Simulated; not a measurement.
**C₃H₉InO₂: single points with varied inputs**

Aim: run C₃H₉InO₂ under a spread of inputs, and see what each costs and gives.

Method: the settings change from run to run; program: unnamed code, Gaussian basis.

## Step 1: The geometry

An earlier PBE0-D4 in a triple-zeta def2 set relaxation fixed the geometry. In takes a core potential in def2 sets; no spin-orbit term is included.

SMILES `C[CH](C)[In]([OH])[OH]`, 15 atoms, charge 0, spin multiplicity 1.

Atoms are counted from 1 here; the program's logs count them from 0.

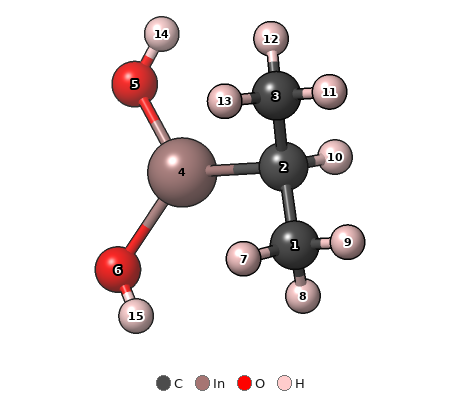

The structure; carbon dark grey, indium brown, oxygen red, hydrogen pink; atoms are numbered from 1 in the order of the file.

## Step 2: B2GP-PLYP/def2-TZVPD

Options: a grid of angular degree 11.

Input file in.yaml:

```yaml
crystal:
  periodic: [false, false, false]
  atoms:
    - {symbol: C, position_ang: [-1.154930, 0.711151, 1.080988]}
    - {symbol: C, position_ang: [0.146910, 0.604572, 0.301655]}
    - {symbol: C, position_ang: [0.118015, 1.430102, -0.976964]}
    - {symbol: In, position_ang: [0.655759, -1.468028, -0.105615]}
    - {symbol: O, position_ang: [2.132279, -2.160607, -1.239525]}
    - {symbol: O, position_ang: [-0.310644, -3.059803, 0.589919]}
    - {symbol: H, position_ang: [-2.004798, 0.329867, 0.507412]}
    - {symbol: H, position_ang: [-1.121969, 0.163778, 2.026225]}
    - {symbol: H, position_ang: [-1.374374, 1.759721, 1.317658]}
    - {symbol: H, position_ang: [0.969541, 0.959443, 0.931403]}
    - {symbol: H, position_ang: [-0.087362, 2.482753, -0.745937]}
    - {symbol: H, position_ang: [1.065176, 1.393948, -1.520603]}
    - {symbol: H, position_ang: [-0.668097, 1.096529, -1.660580]}
    - {symbol: H, position_ang: [2.666777, -1.464867, -1.628088]}
    - {symbol: H, position_ang: [-1.053979, -2.829158, 1.151153]}
basis:
  gaussian: {orbitals: def2-TZVPD, final_grid: {core_spheres: 5, valence_spheres: 4, degree: 11}}
hamiltonian: {xc: {name: B2GP-PLYP}}
output: {forces: true}
```

Command:

```sh
dft run in.yaml --threads 4 --pin off --events-out ev --progress --plain --max-ram 11315MiB
```

Output, shortened:

```text
Functional definition: B2GP-PLYP
  name "B2GP-PLYP"
  cite "Karton, Tarnopolsky, Lamère, Schatz & Martin, J. Phys. Chem. A 112, 12868 (2008) doi:10.1021/jp801805p"
  cite "Becke, Phys. Rev. A 38, 3098 (1988) doi:10.1103/PhysRevA.38.3098"
  cite "Lee, Yang & Parr, Phys. Rev. B 37, 785 (1988) doi:10.1103/PhysRevB.37.785"
[...]
2399 factors; integrals over basis functions are off by at most 9.4e-4 eV
[...]
mean field -12500.58092647 eV, -459.3878758498 hartree, gradient 4.7e-6 eV, S^2 0.000000; 0 other end points of the search recorded, 0 dependent functions left out
9 core orbitals not correlated: weight in the atoms' cores, before any rotation towards them, 1.000 or more for the frozen orbitals, at most 0.000 for the correlated occupied ones
reference -12500.58107273 eV, -459.3878812246 hartree; 23, 23 occupied and 296, 296 virtual orbitals, 2399 factors
second order -40.73913031 eV of doubles, -0.00000000 eV of singles
[...]
Total energy: -12515.24715964 eV, -459.9268499776 hartree
Atom 0 at    -1.154930     0.711151     1.080988 Å, force    -0.160145     0.049954     0.089904 eV/Å
Atom 1 at     0.146910     0.604572     0.301655 Å, force     0.221341    -0.047064     0.108132 eV/Å
Atom 2 at     0.118015     1.430102    -0.976964 Å, force    -0.066647     0.173346    -0.179282 eV/Å
Atom 3 at     0.655759    -1.468028    -0.105615 Å, force    -0.086664     0.118124     0.027212 eV/Å
Atom 4 at     2.132279    -2.160607    -1.239525 Å, force     0.016666    -0.099884    -0.002748 eV/Å
Atom 5 at    -0.310644    -3.059803     0.589919 Å, force     0.085663    -0.070526    -0.037287 eV/Å
Atom 6 at    -2.004798     0.329867     0.507412 Å, force     0.075432     0.024811     0.051793 eV/Å
Atom 7 at    -1.121969     0.163778     2.026225 Å, force    -0.033114     0.057773    -0.074265 eV/Å
Atom 8 at    -1.374374     1.759721     1.317658 Å, force     0.008538    -0.098779    -0.011925 eV/Å
Atom 9 at     0.969541     0.959443     0.931403 Å, force    -0.070569    -0.059696    -0.080786 eV/Å
Atom 10 at    -0.087362     2.482753    -0.745937 Å, force     0.017974    -0.116216    -0.013024 eV/Å
Atom 11 at     1.065176     1.393948    -1.520603 Å, force    -0.056724     0.027881     0.046920 eV/Å
Atom 12 at    -0.668097     1.096529    -1.660580 Å, force     0.089096     0.009941     0.053517 eV/Å
Atom 13 at     2.666777    -1.464867    -1.628088 Å, force     0.087964     0.057120    -0.074304 eV/Å
Atom 14 at    -1.053979    -2.829158     1.151153 Å, force    -0.128812    -0.026786     0.096141 eV/Å
Dipole moment:    -0.211746     0.980137     0.183940 e Å
```

Run time: 44 s. Hardware: 4 threads of Arm Neoverse V1, shared host; peak memory 1.6 GiB.

Largest force 0.258 eV/Å, dipole 4.90 D.

## Step 3: PBE0-DH/def2-SVP

This run has charge -1, multiplicity 2, a point charge of 0.50 e beside it, high accuracy.

in.yaml, as its differences from that of step 2:

```diff
@@ -19,4 +19,7 @@
 basis:
-  gaussian: {orbitals: def2-TZVPD, final_grid: {core_spheres: 5, valence_spheres: 4, degree: 11}}
-hamiltonian: {xc: {name: B2GP-PLYP}}
+  gaussian: {orbitals: def2-SVP, point_charges: [{charge: 0.50, position_ang: [7.170, 0.423, -0.229]}]}
+total_charge: -1
+magnetization: {spin_polarized: true, initial_magnetization: 1}
+hamiltonian: {xc: {name: PBE0-DH}}
+accuracy: high
 output: {forces: true}
```

Same command.

Output, shortened:

```text
Functional definition: PBE0-DH
  name "PBE0-DH"
  cite "Brémond & Adamo, J. Chem. Phys. 135, 024106 (2011) doi:10.1063/1.3604569"
  cite "Perdew, Burke & Ernzerhof, Phys. Rev. Lett. 77, 3865 (1996) doi:10.1103/PhysRevLett.77.3865"
[...]
3516 factors; integrals over basis functions are off by at most 7.4e-9 eV
[...]
mean field -12505.01075351 eV, -459.5506689909 hartree, gradient 6.6e-8 eV, S^2 0.754681; 5 other end points of the search recorded, 0 dependent functions left out
9 core orbitals not correlated: weight in the atoms' cores, before any rotation towards them, 1.000 or more for the frozen orbitals, at most 0.000 for the correlated occupied ones
reference -12505.01075623 eV, -459.5506690909 hartree; 24, 23 occupied and 108, 109 virtual orbitals, 3516 factors
second order -31.15798281 eV of doubles, -0.00000000 eV of singles
[...]
Atom 5 at    -0.310644    -3.059803     0.589919 Å, force    -1.126112    -1.089208    -0.098278 eV/Å
Atom 6 at    -2.004798     0.329867     0.507412 Å, force    -0.193893    -0.077946    -0.113467 eV/Å
Atom 7 at    -1.121969     0.163778     2.026225 Å, force     0.082831    -0.225342     0.200266 eV/Å
Atom 8 at    -1.374374     1.759721     1.317658 Å, force    -0.230497     0.268411     0.171707 eV/Å
Atom 9 at     0.969541     0.959443     0.931403 Å, force     0.216915    -0.243484     0.070506 eV/Å
Atom 10 at    -0.087362     2.482753    -0.745937 Å, force    -0.047085     0.411967    -0.167997 eV/Å
Atom 11 at     1.065176     1.393948    -1.520603 Å, force     0.305481    -0.103694    -0.130231 eV/Å
Atom 12 at    -0.668097     1.096529    -1.660580 Å, force    -0.169557    -0.065555    -0.153221 eV/Å
Atom 13 at     2.666777    -1.464867    -1.628088 Å, force    -0.003346     0.238923     0.023397 eV/Å
Atom 14 at    -1.053979    -2.829158     1.151153 Å, force    -0.022030     0.047539     0.038930 eV/Å
Dipole moment:    -0.862411     0.878047    -0.233125 e Å
```

Wall time 94 s (4 threads of Arm Neoverse V1, shared host); peak memory 1.3 GiB.

Largest force 2.843 eV/Å, ⟨S²⟩ 0.755.

## Step 4: PBE0-DH/def2-TZVP

Options: multiplicity 3, atoms shaken by 0.03 Å.

Input file in.yaml:

```yaml
crystal:
  periodic: [false, false, false]
  atoms:
    - {symbol: C, position_ang: [-1.144141, 0.683269, 1.114543]}
    - {symbol: C, position_ang: [0.094916, 0.563199, 0.289415]}
    - {symbol: C, position_ang: [0.084253, 1.417701, -0.996341]}
    - {symbol: In, position_ang: [0.642456, -1.499536, -0.120977]}
    - {symbol: O, position_ang: [2.120387, -2.178911, -1.267402]}
    - {symbol: O, position_ang: [-0.322970, -3.079811, 0.558114]}
    - {symbol: H, position_ang: [-2.049307, 0.298568, 0.516623]}
    - {symbol: H, position_ang: [-1.131872, 0.193111, 2.011256]}
    - {symbol: H, position_ang: [-1.403787, 1.793331, 1.319344]}
    - {symbol: H, position_ang: [0.961285, 0.943224, 0.911418]}
    - {symbol: H, position_ang: [-0.061939, 2.521284, -0.770710]}
    - {symbol: H, position_ang: [1.112018, 1.396019, -1.530178]}
    - {symbol: H, position_ang: [-0.664808, 1.085532, -1.671580]}
    - {symbol: H, position_ang: [2.676491, -1.403593, -1.686681]}
    - {symbol: H, position_ang: [-1.046969, -2.807987, 1.140135]}
basis:
  gaussian: {orbitals: def2-TZVP}
magnetization: {spin_polarized: true, initial_magnetization: 2}
hamiltonian: {xc: {name: PBE0-DH}}
```

The command is unchanged.

Output, shortened:

```text
Functional definition: PBE0-DH
  name "PBE0-DH"
  cite "Brémond & Adamo, J. Chem. Phys. 135, 024106 (2011) doi:10.1063/1.3604569"
  cite "Perdew, Burke & Ernzerhof, Phys. Rev. Lett. 77, 3865 (1996) doi:10.1103/PhysRevLett.77.3865"
[...]
1943 factors; integrals over basis functions are off by at most 1.4e-3 eV
[...]
mean field -12508.83717693 eV, -459.6912874577 hartree, gradient 7.1e-6 eV, S^2 2.018434; 8 other end points of the search recorded, 0 dependent functions left out
9 core orbitals not correlated: weight in the atoms' cores, before any rotation towards them, 1.000 or more for the frozen orbitals, at most 0.000 for the correlated occupied ones
reference -12508.83720914 eV, -459.6912886416 hartree; 24, 22 occupied and 226, 228 virtual orbitals, 1943 factors
second order -43.57698467 eV of doubles, -0.00000000 eV of singles
Total energy: -12514.28433223 eV, -459.8914667228 hartree
```

It took 65 s on 4 threads of Arm Neoverse V1, shared host; peak memory 1.4 GiB.

⟨S²⟩ 2.018.

## Step 5: B97/def2-mTZVPP

Input file in.yaml:

```yaml
crystal:
  periodic: [false, false, false]
  atoms:
    - {symbol: C, position_ang: [-1.154930, 0.711151, 1.080988]}
    - {symbol: C, position_ang: [0.146910, 0.604572, 0.301655]}
    - {symbol: C, position_ang: [0.118015, 1.430102, -0.976964]}
    - {symbol: In, position_ang: [0.655759, -1.468028, -0.105615]}
    - {symbol: O, position_ang: [2.132279, -2.160607, -1.239525]}
    - {symbol: O, position_ang: [-0.310644, -3.059803, 0.589919]}
    - {symbol: H, position_ang: [-2.004798, 0.329867, 0.507412]}
    - {symbol: H, position_ang: [-1.121969, 0.163778, 2.026225]}
    - {symbol: H, position_ang: [-1.374374, 1.759721, 1.317658]}
    - {symbol: H, position_ang: [0.969541, 0.959443, 0.931403]}
    - {symbol: H, position_ang: [-0.087362, 2.482753, -0.745937]}
    - {symbol: H, position_ang: [1.065176, 1.393948, -1.520603]}
    - {symbol: H, position_ang: [-0.668097, 1.096529, -1.660580]}
    - {symbol: H, position_ang: [2.666777, -1.464867, -1.628088]}
    - {symbol: H, position_ang: [-1.053979, -2.829158, 1.151153]}
basis:
  gaussian: {orbitals: def2-mTZVPP}
hamiltonian: {xc: {name: B97}}
output: {forces: true}
```

Launched as before.

Output, shortened:

```text
Functional definition: B97
  name "B97"
  cite "Becke, J. Chem. Phys. 107, 8554 (1997) doi:10.1063/1.475007"
[...]
      + integral(e_c_pw_opposite_spin*poly(b97_u_opposite, cos0, cos1, cos2))
1833 factors; integrals over basis functions are off by at most 1.2e-3 eV
[...]
mean field -12527.41904496 eV, -460.3741585128 hartree, gradient 1.6e-5 eV, S^2 0.000000; 0 other end points of the search recorded, 0 dependent functions left out
[...]
reference -12527.41908766 eV, -460.3741600818 hartree; 32, 32 occupied and 154, 154 virtual orbitals, 1833 factors
Total energy: -12527.41908766 eV, -460.3741600818 hartree
Atom 0 at    -1.154930     0.711151     1.080988 Å, force    -0.238610     0.032816     0.155498 eV/Å
Atom 1 at     0.146910     0.604572     0.301655 Å, force     0.196036     0.041828     0.133820 eV/Å
[...]
Atom 5 at    -0.310644    -3.059803     0.589919 Å, force    -0.170045    -0.499035     0.119946 eV/Å
Atom 6 at    -2.004798     0.329867     0.507412 Å, force    -0.072351    -0.024020    -0.029992 eV/Å
Atom 7 at    -1.121969     0.163778     2.026225 Å, force    -0.009799    -0.031314     0.078526 eV/Å
Atom 8 at    -1.374374     1.759721     1.317658 Å, force    -0.025463     0.066089     0.029084 eV/Å
Atom 9 at     0.969541     0.959443     0.931403 Å, force     0.049078     0.045128     0.049041 eV/Å
Atom 10 at    -0.087362     2.482753    -0.745937 Å, force    -0.006231     0.076497    -0.000793 eV/Å
Atom 11 at     1.065176     1.393948    -1.520603 Å, force     0.069913     0.012599    -0.048847 eV/Å
Atom 12 at    -0.668097     1.096529    -1.660580 Å, force    -0.054721    -0.014309    -0.061895 eV/Å
Atom 13 at     2.666777    -1.464867    -1.628088 Å, force     0.100961     0.081833    -0.075114 eV/Å
Atom 14 at    -1.053979    -2.829158     1.151153 Å, force    -0.123833    -0.000353     0.091915 eV/Å
Dipole moment:    -0.204725     0.944548     0.173595 e Å
```

Run time: 9.5 s. Hardware: 4 threads of Arm Neoverse V1, shared host; peak memory 0.64 GiB.

Largest force 0.546 eV/Å, dipole 4.72 D.

[end of part 1 of 2]
